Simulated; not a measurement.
# Charge states of Ta_Si in SiC

Ta on a Si site (Ta_Si) in SiC (P6₃mc), in a supercell of 108 atoms, by r²SCAN. Formation energies are given with chemical potentials of the pure elements. For Si that is the Si-rich limit. Other conditions shift all charge states alike, by an amount that depends on the compounds of Ta too. The solid line is the lowest formation energy, dotted lines continue each charge state, and the slope is the charge.

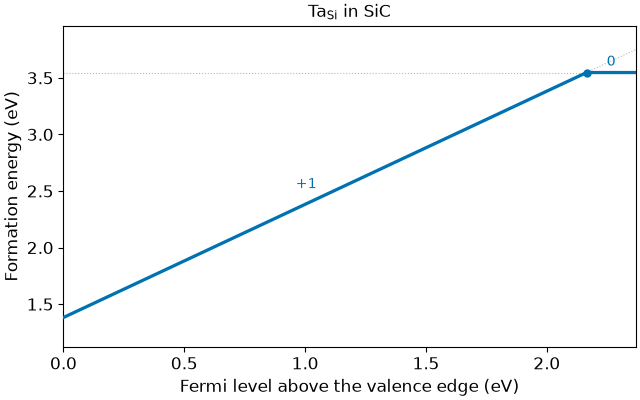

As the Fermi level rises through the gap, the lowest state goes +1 → 0. The transition level is ε(+1/0) = 2.16 eV above the valence edge.

Charge states from +1 to −1 were run. In charge state −1 carriers would sit in a band of the host, so it is left out. Charged states carry corrections for the periodic images and the potential's zero, of up to 0.35 eV. The gap is 2.37 eV in r²SCAN, as a rule still less than the measured one. The chemical potential of Ta is that of the pure element; where a compound with the host's elements holds it more firmly, the true limit is lower, which raises all these energies alike and leaves the levels alone.

Values given without a source come from calculations.

Measured cost of this study's runs, whether or not they are used above, all on 4 threads of Arm Neoverse V1, shared host:

| run | level | formula | atoms | charge | k-mesh | cutoff | runs | wall time |
| --- | --- | --- | --- | --- | --- | --- | --- | --- |
| relaxation of atoms | r2SCAN | TaSi53C54 | 108 | -1 | 1×1×1 | 500 eV | 1 | 4.9 min |
| relaxation of atoms | r2SCAN, spin-polarised | TaSi53C54 | 108 | 0 | 1×1×1 | 500 eV | 1 | 14 min |
| relaxation of atoms | r2SCAN | TaSi53C54 | 108 | +1 | 1×1×1 | 500 eV | 1 | 3.3 min |
| relaxation of atoms | r2SCAN, spin-polarised | TaSi53C54 | 108 | -1 | 1×1×1 | 500 eV | 1 | 13 min |
| relaxation of atoms and bands | r2SCAN | SiC | 12 | 0 | 3×3×1 | 500 eV | 1 | 68 s |
| SCF, from a saved state | r2SCAN | TaSi53C54 | 108 | -1 | 2×2×2 | 500 eV | 1 | 4.2 min |
| SCF, from a saved state | r2SCAN, spin-polarised | TaSi53C54 | 108 | 0 | 2×2×2 | 500 eV | 3 | 12 to 72 min each |
| SCF and fields at the nuclei, from a saved state | r2SCAN, spin-polarised | TaSi53C54 | 108 | 0 | 2×2×2 | 500 eV | 1 | 12 min |
| SCF, from a saved state | r2SCAN | TaSi53C54 | 108 | +1 | 2×2×2 | 500 eV | 1 | 3.9 min |
| SCF and fields at the nuclei, from a saved state | r2SCAN, spin-polarised | TaSi53C54 | 108 | -1 | 2×2×2 | 500 eV | 1 | 11 min |
| SCF and bands | r2SCAN | SiC | 12 | 0 | 6×6×2 | 500 eV | 1 | 74 s |
| place-levels (post-processing) | r2SCAN | TaSi53C54 | 108 | 0 | – | – | 1 | 0.66 s |

Each time is that of one step. Some steps read the files of earlier runs, which need not all be listed here.
